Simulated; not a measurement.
# Run report: Se, field-gradient calculation

- system: Se (R-3, 6 atoms in the cell)
- method: DFT, PBE, all-electron PAW with datasets made for the crystal, scalar-relativistic, no spin polarisation

The structure derives from an entry of the Crystallography Open Database. It belongs to a series of runs on one base structure; here: zz strain of -3 %, crystal datasets. Figures and captions count atoms from 1; the log counts them from 0 in places.

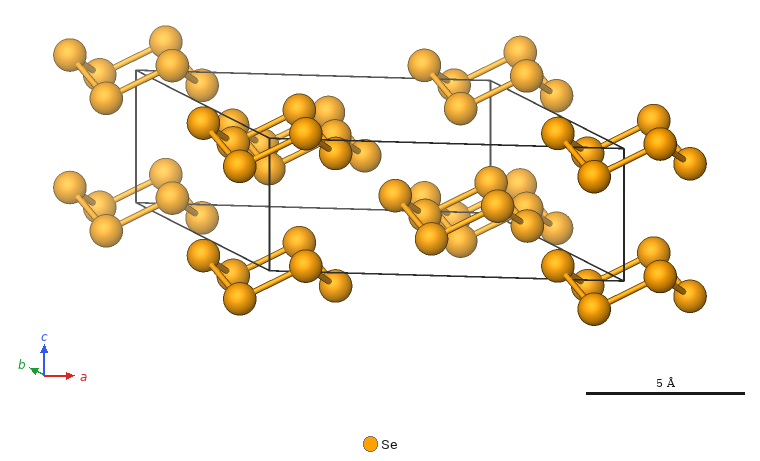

Fig. 1: The structure (ball-and-stick view of the cell 3 times as large as that of the calculation, set on its symmetry axes, seen slightly off an axis).

The input
```yaml
crystal:
  lattice:
    - [5.6809998619, 3.2799267995, 1.4320401]
    - [-5.6809998619, 3.2799267995, 1.4320401]
    - [0.0, -6.5598535991, 1.4320401]
  atoms:
    - { symbol: Se, position: [0.28066, 0.16251, 0.91818] }
    - { symbol: Se, position: [0.91818, 0.28066, 0.16251] }
    - { symbol: Se, position: [0.16251, 0.91818, 0.28066] }
    - { symbol: Se, position: [0.71934, 0.83749, 0.08182] }
    - { symbol: Se, position: [0.08182, 0.71934, 0.83749] }
    - { symbol: Se, position: [0.83749, 0.08182, 0.71934] }
kpoints:
  mp_grid: { grid: [6, 6, 6] }
scf:
  occupations: { method: fermi_dirac, width: 0.01 }
hamiltonian:
  xc: pbe
  pseudopotentials: { kind: all_electron, datasets: crystal }
output:
  forces: true
  stress: true
  eigenvalues: true
  efg: { contact_densities: true }
```

Run on 2 threads of Intel Xeon (Granite Rapids), 64 GiB of memory available, shared host.

Launch command:
```bash
dft run input.yaml --threads 2 --pin off --max-ram 6144MiB --backend cpu --events-out ev --progress --plain --runs-dir out
```

Log
```
hamiltonian.pseudopotentials.datasets: crystal makes datasets for this crystal and solves the spheres of its atoms anew in each pass: cutoff 200.0 eV, the density's 1000.0 eV; recipe 03e0bfa185d2.33, for an error of 0.50 meV an atom under PBE, 3.0 meV for the cell; an energy difference from a run of another recipe may be off by several times the error for the cell, under r2SCAN by more, where some 0.1 meV an atom stays at smaller errors; Se in spheres of 1.169 Å, 6 of its electrons in bands, 10 on its site; only band paths and densities of states list, in semicore columns, the levels of the semicore shells that are solved separately: 3d of Se
Engine: dft, x86_64-unknown-linux-gnu
Pseudopotentials: kind: all_electron
Pseudopotential: Se, paw, valence charge 16, recommended cutoff 200 eV (normal), crystal/all_electron/pbe/scalar/gaussian/Se, Koelling and Harmon's equation, gaussian nucleus
Functional definition: PBE
  parameter kappa = 0.804
  parameter beta = 0.06672455060314922
  exchange = pbe_x(kappa = kappa, mu = beta*pi^2/3)
  correlation = pbe_c(beta = beta)
Crystal: 6 atoms, lattice volume = 160.101 Å³
Basis set: ecut = 200 eV, 999 PW (Γ), exchange–correlation on 72×72×72 points (8 copies of the dense FFT grid, shifted against one another)
Bands: 24, of which v1, the nominal top of the filled ones, is band 18 counted from 1 (17 counted from 0)
Symmetry: 6 space group operations
Space group: R-3 (ITA 148), of the structure as read, at distance tolerance 5.4e-5 Å
k-points: 40 of 216
Non-local potential: Se, projectors of the file, l = 0: 1, l = 1: 1
PAW form: soft (Blöchl's): semilocal exchange-correlation on the pseudo side does not see the compensation charge
PAW one-centre angular grid: Se, 110 points (default); XC on its mesh's 1849 points in the sphere
Initial density: superposition of atomic densities (neutral atoms: chi_scale 0, normalization atom)
Initial wavefunctions: pseudopotential atomic-orbital guess
Functional: x = pbe(κ = 0.804, μ = 0.2195149727645171), c = pbe(β = 0.06672455060314922)
iter 1 solved again at ethr=2.57e-3 eV; its pass at ethr=1.00e-1 eV (dr2=9.25e-1 eV) is discarded
SCF iter   1: F=—  HF=-396753.793999 eV  |F-HF|=—  |Δ(HF+E_count)|=         —  Δρ=2.96e-2  dr2=9.40e-1  ethr=2.57e-3  ⟨swp⟩=3.5  Hψ=5385  notcnv=0
preconditioner: auto → Resta (q_TF=auto, 2.128 Å⁻¹)  ε∞=4.9  [insulator: Δε(μ)=1.227 eV  Ē_g=8.950 eV  σ=0.010 eV  W_gap=1.00  n_scr=24 (ndim 8)  ℏωp=17.6 eV  f_vac=0.000  D(μ)=0.00/eV (n_scr^D=0)  ε∞_Penn≈4.9]
SCF iter   2: F=—  HF=-396753.645611 eV  |F-HF|=—  |Δ(HF+E_count)|=   1.48e-1  Δρ=1.59e-2  dr2=2.90e-1  ethr=2.57e-3  ⟨swp⟩=2.0  Hψ=1920  notcnv=0
iter 3 solved again at ethr=1.29e-5 eV; its pass at ethr=8.06e-4 eV (dr2=4.64e-3 eV) is discarded
SCF iter   3: F=—  HF=-396753.599671 eV  |F-HF|=—  |Δ(HF+E_count)|=   4.59e-2  Δρ=1.77e-3  dr2=4.75e-3  ethr=1.29e-5  ⟨swp⟩=4.0  Hψ=5379  notcnv=0
SCF iter   4: F=—  HF=-396753.601039 eV  |F-HF|=—  |Δ(HF+E_count)|=   1.37e-3  Δρ=7.98e-4  dr2=1.11e-3  ethr=1.29e-5  ⟨swp⟩=2.0  Hψ=1920  notcnv=0
SCF iter   5: F=—  HF=-396753.601582 eV  |F-HF|=—  |Δ(HF+E_count)|=   5.43e-4  Δρ=3.52e-4  dr2=2.19e-4  ethr=3.09e-6  ⟨swp⟩=2.0  Hψ=1682  notcnv=0
SCF iter   6: F=—  HF=-396753.601678 eV  |F-HF|=—  |Δ(HF+E_count)|=   9.58e-5  Δρ=1.57e-4  dr2=4.37e-5  ethr=6.09e-7  ⟨swp⟩=2.0  Hψ=1738  notcnv=0
SCF iter   7: F=—  HF=-396753.601698 eV  |F-HF|=—  |Δ(HF+E_count)|=   1.96e-5  Δρ=3.36e-5  dr2=2.33e-6  ethr=1.21e-7  ⟨swp⟩=2.0  Hψ=1853  notcnv=0
SCF iter   8: F=-396753.601699 eV  HF=-396753.601699 eV  |F-HF|=2.52e-8  |Δ(HF+E_count)|=   1.07e-6  Δρ=4.60e-6  dr2=4.06e-8  ethr=6.48e-9  ⟨swp⟩=3.1  Hψ=2127  notcnv=0
SCF 1 converged in 8 iterations: F = -396753.601685 eV  dr2 = 4.06e-8
  Residual-converged pass: ⟨swp⟩=4.2  Hψ=2670  notcnv=0  max |occ|·‖R‖ = 6.5e-6 eV (tolerance 6.7e-6 eV)  dr2=4.10e-8  dr2_onsite=2.20e-8  max |Δocc| = 0.0e0
  greatest PAW one-centre occupation: 0.767 electrons in one spin orbital (limit 2), on the Se atom at site 3 (counted from 0), in its partial waves of l = 0
```

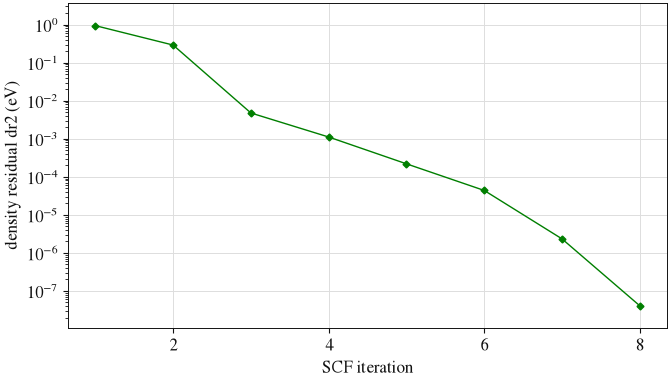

Fig. 2: Convergence of the self-consistent field: density residual dr2 against the SCF iteration. The residual falls at every step.

```
SCF converged after 8 iterations
Free energy (F): -396753.601685 eV
Harris-Foulkes:  -396753.601685 eV  (|F-HF|=2.52e-8)
Internal energy: -396753.601685 eV  (E = F + TS)
E sigma→0 (E₀):  -396753.601685 eV
Past the cutoff: the bands carry plane waves up to 1.75 times it, of which those up to 1.5 times it add -0.000507 eV an atom, each by itself; the spheres take 0.000075 eV an atom off the energy for waves past 1.75 times it
By the cutoff:   a pressure is off by up to 0.005 GPa (1.2 times the spheres' own share and the shells' term, over an atom's volume, and 0.004 GPa: a bound that held against runs at twice the plane waves)
Past the cutoffs: a stress includes 0.0007 GPa for waves and charges beyond them, in addition to the slope of what the spheres take
In the spheres:  the bands' charges fall short by 3.2e-7 e at most (sound up to 1e-3), those of shells solved beside the bands by 3.9e-8 e (sound up to 5e-4)
Fermi energy:    8.103854 eV
--- Per-component energies (eV) ---
  E_band       = 45.036593
  E_kinetic    = 577.626090
  E_local      = -13235.395916  (includes V_loc(G=0)·N_el)
  E_nonlocal   = 27.828900
  E_hartree    = 6030.644689
  E_xc         = -477.833751
  E_vxc        = -580.516589  (∫ρ·V_xc dr)
  E_paw        = -415587.039833  (= ΣΔE_a)
  E_vpaw       = -34687.492514  (= ΣTr[D̂ρ^β])
  E_ewald      = -9971.124621
  E_smearing   = -0.000000  (= −TS)
  E_closure    = 35881.692758  (closes the sum)
  Σ components = -396753.601685   (vs F -396753.601685, Δ=5.82e-11)
  The terms above E_closure are by the made datasets' own strengths, without shells solved beside the bands.
--- Forces (eV/Å), atoms counted from 1 ---
  atom   1  Se     0.20416565     0.43666699     0.47656462
  atom   2  Se    -0.48024753    -0.04152086     0.47656462
  atom   3  Se     0.27608189    -0.39514613     0.47656462
  atom   4  Se    -0.20416565    -0.43666699    -0.47656462
  atom   5  Se     0.48024753     0.04152086    -0.47656462
  atom   6  Se    -0.27608189     0.39514613    -0.47656462
  max |Σ_I F_I| component: 5.55e-17 eV/Å
--- Stress (GPa, compression-positive) ---
        4.018890       0.000000       0.000000
       -0.000000       4.018890       0.000000
        0.000000       0.000000       3.599938
  P = ⅓ Tr σ = 3.8792 GPa (38.792 kbar)
  It holds what live shells' own plane waves past their cutoff add
--- PAW observables at the nuclei: V_zz in 10²¹ V/m², potentials from the cell's mean, atoms counted from 1 ---
  atom   1  Se V_zz =   -57.378348   η = 0.2951   by run symmetry: allowed
            electrostatic potential = -4707.854033 V   contact ρ = 262971.058042 e/Å³
  atom   2  Se V_zz =   -57.378348   η = 0.2951   by run symmetry: allowed
            electrostatic potential = -4707.854033 V   contact ρ = 262971.058043 e/Å³
  atom   3  Se V_zz =   -57.378348   η = 0.2951   by run symmetry: allowed
            electrostatic potential = -4707.854033 V   contact ρ = 262971.058042 e/Å³
  atom   4  Se V_zz =   -57.378348   η = 0.2951   by run symmetry: allowed
            electrostatic potential = -4707.854033 V   contact ρ = 262971.058042 e/Å³
  atom   5  Se V_zz =   -57.378348   η = 0.2951   by run symmetry: allowed
            electrostatic potential = -4707.854033 V   contact ρ = 262971.058043 e/Å³
  atom   6  Se V_zz =   -57.378348   η = 0.2951   by run symmetry: allowed
            electrostatic potential = -4707.854033 V   contact ρ = 262971.058042 e/Å³
--- Band table (eV; the first three rows and the last of 40) ---
  k-point 0: bands = ["-8.4537", "-6.6896", "-6.6896", "-4.4281", "-4.4281", "-2.6548", "1.7309", "2.4060", "3.1151", "3.1151", "4.8043", "4.8043", "5.3419", "6.2131", "6.6224", "6.6224", "6.7843", "6.7843", "9.1976", "9.1976", "10.0826"]
  k-point 1: bands = ["-8.3708", "-6.7362", "-6.6923", "-4.4263", "-4.3309", "-2.6862", "1.8509", "2.3365", "2.8023", "2.9573", "4.4292", "4.7855", "4.8651", "6.3269", "6.4359", "6.7656", "6.9878", "7.0790", "8.9636", "9.1610", "9.8043"]
  k-point 2: bands = ["-8.1824", "-6.8410", "-6.6987", "-4.4212", "-4.1289", "-2.7971", "1.9281", "2.1818", "2.7468", "2.8494", "3.6057", "4.4079", "4.5778", "5.9576", "6.4265", "6.6272", "7.0678", "7.1046", "9.1703", "9.3033", "9.6194"]
  k-point 39: bands = ["-7.9133", "-6.9076", "-6.9076", "-4.4586", "-4.4586", "-2.1054", "1.9998", "2.4159", "2.4159", "3.3679", "3.8260", "3.8260", "3.9675", "5.8686", "5.8686", "6.0649", "6.0649", "7.5782", "8.8861", "8.8861", "9.3344"]
```

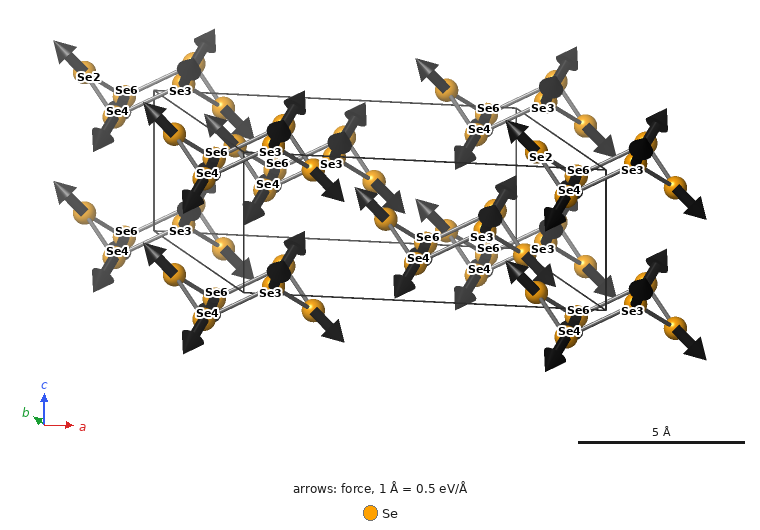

Fig. 3: Forces on the atoms as black arrows (ball-and-stick view of the cell 3 times as large as that of the calculation, set on its symmetry axes, seen slightly off an axis; atoms are numbered from 1 in the order of the input). The largest act on all 6 Se atoms (0.68 eV/Å). The geometry is not a stationary point of this energy.

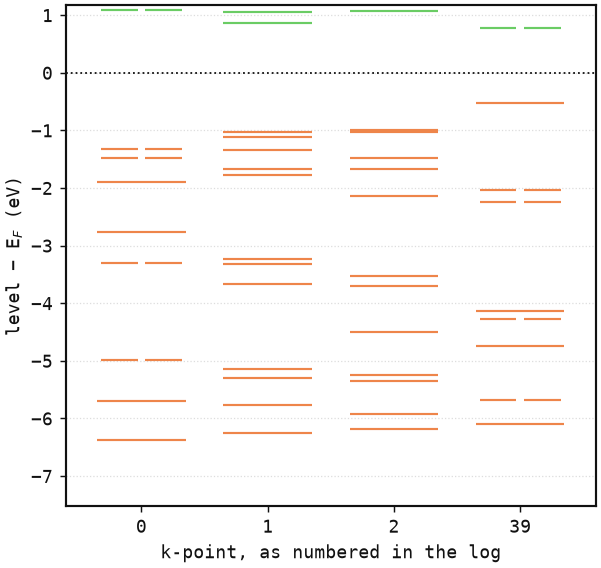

Fig. 4: Kohn–Sham levels near the Fermi level (dotted) at the few k-points that the log prints; levels within 0.02 eV of each other stand side by side. Among these points the highest filled and lowest empty levels are 1.31 eV apart; the gap on the full mesh, 1.07 eV, has an edge at a point that isn't printed.

Summary

| quantity | value |
| --- | --- |
| outcome | converged |
| space group (tolerance 0.01 Å) | R-3 (148) |
| electrons in bands (core shells apart) | 36 |
| free energy | −396753.6017 eV |
| Fermi energy | 8.104 eV |
| gap on the k-point mesh | 1.07 eV |
| pressure | 3.88 GPa |
| field gradient V_zz (10²¹ V/m²) | Se −57.38, Se −57.38, Se −57.38, Se −57.38, Se −57.38, Se −57.38 |
| largest force (length of the vector) | 0.678 eV/Å |
| wall time | 5.7 s (CPU time 11 s) |
| peak memory | 0.71 GiB |
